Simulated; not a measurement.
# NiO: constrained or rigid moments?

NiO in the cubic space group Fm3̄m, with a = 4.172 Å. Both sets of couplings belong to the same antiferromagnetic state, calculated with the PBE+U functional (a plane-wave cutoff of 420 eV and 12 × 12 × 6 k-points for the magnetic cell of 4 atoms), with U = 6 eV on Ni d. One comes from small turns of the moments, whose directions were held while everything else could respond; the other from the magnetic force theorem: the moments turn rigidly by small angles and nothing else responds. Energies follow E = −Σ J(ij) e(i)·e(j) with each pair counted twice, so J > 0 favours parallel moments.

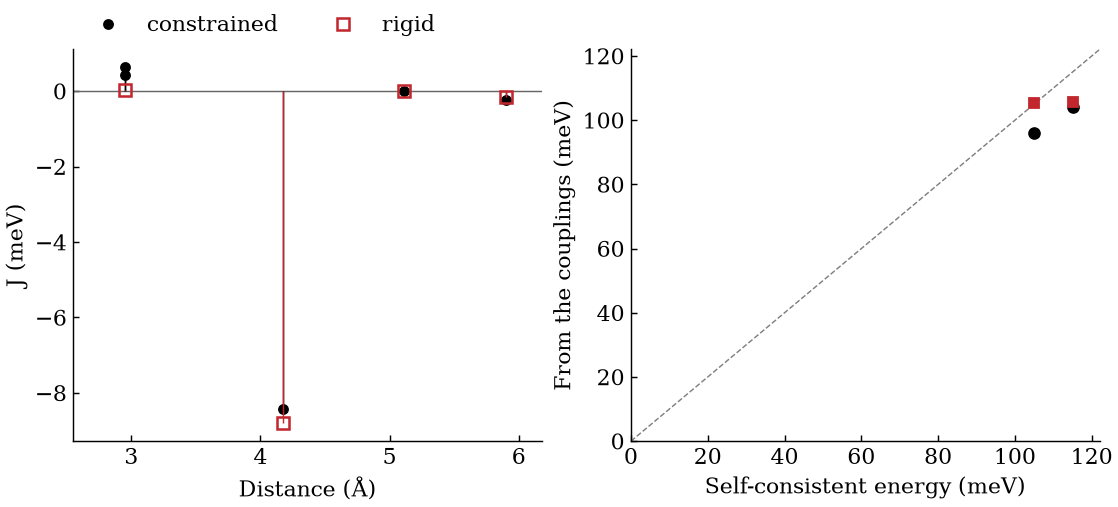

At 4.17 Å, where coupling is strongest, J is −8.42 meV with constrained and −8.81 meV with rigid moments. The second plot sets the energies of two other collinear orders, as the couplings predict them, against self-consistent runs (all per magnetic atom and from this state). The constrained set is off by 11.0 meV at most, the rigid one by 9.58 meV, and the rigid set is closer for every order, which can also be errors that cancel. Rigid moments are the cheaper approximation; they can miss the size of a coupling and at times its sign. The measured Néel temperature is about 523 K (arXiv:1210.6675).

What the underlying runs cost (PBE+U, spin-polarised, NiO, cutoff 420 eV), all on 2 threads of Intel Xeon 6975P-C (Granite Rapids), shared host:

| run | atoms | k-mesh | runs | wall time |
| --- | --- | --- | --- | --- |
| SCF | 2 | 12×12×12 | 1 | 1.5 s |
| SCF | 4 | 12×6×12 | 1 | 3 s |
| SCF, exchange couplings and bands, from a saved state | 4 | 12×12×6 | 2 | 31 s to 12 min each |

Each time is that of one step. Some steps read the files of earlier runs, which need not all be listed here.
